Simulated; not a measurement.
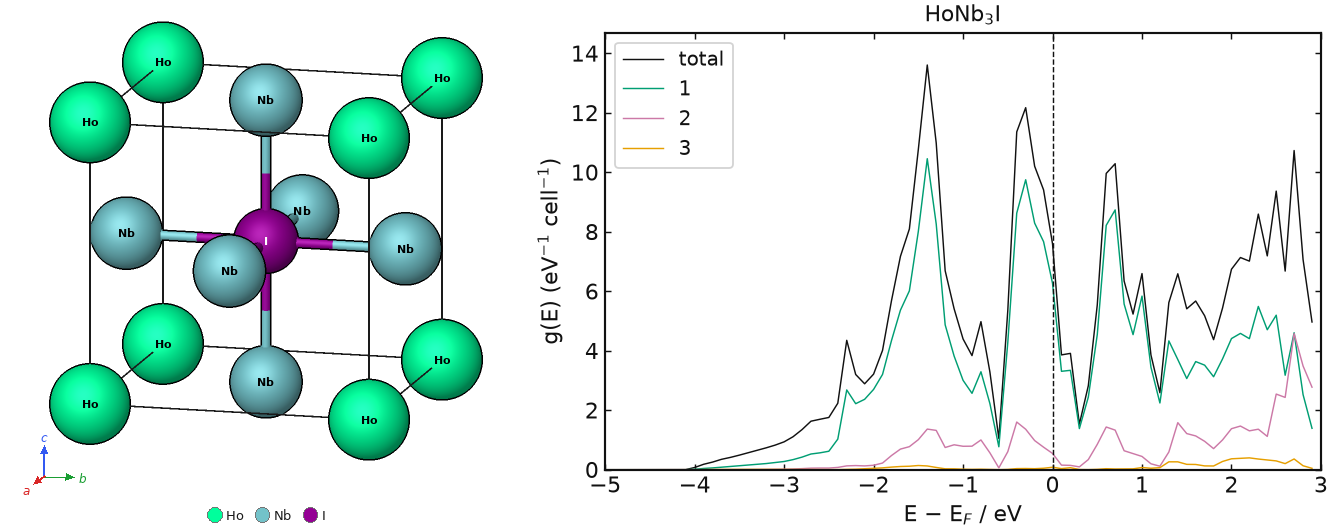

Density of states, beside the structure. Energies are counted from the Fermi level. The partial curves are projected on Löwdin-orthogonalised atomic shells.

Structure: HoNb₃I, space group Pm-3m, 5 atoms in the cell; a = 5.05 Å, b = 5.05 Å, c = 5.05 Å, α = 90.00°, β = 90.00°, γ = 90.00°.

Method: DFT PBE, scalar-relativistic, plane waves, PAW; 4f electrons in the core of a trivalent norm-conserving potential, no spin polarisation, 8×8×8 k mesh, 690 eV cutoff, Gaussian smearing of 0.1 eV.

### The numbered curves are projections. Which is which? The candidates: Ho 5d, I 5p, Nb 4d.

1 is Nb 4d; 2 is Ho 5d; 3 is I 5p.

### Metal or insulator, and how many states lie at the Fermi level?

It is a metal. The density of states at the Fermi level isn't well fixed here: it changes fast, and within 0.3 eV it runs from 1.5 to 12 per eV and cell.

The open f shell carries no moment in this run, so this isn't likely the ground state. The structure is an invented one, so it need not be a known or stable phase. Spin-orbit coupling is left out, which matters for Ho.

The PBE single point behind this (5 atoms in its input) took 67 s of wall time on one thread of Arm Neoverse V1, with a peak memory of 0.72 GiB. Command: `dft run input.yaml --threads 1 --pin off --max-ram 2560MiB --backend cpu --events-out ev --progress --plain --runs-dir out`. The host was shared with other jobs. The program was a development build.
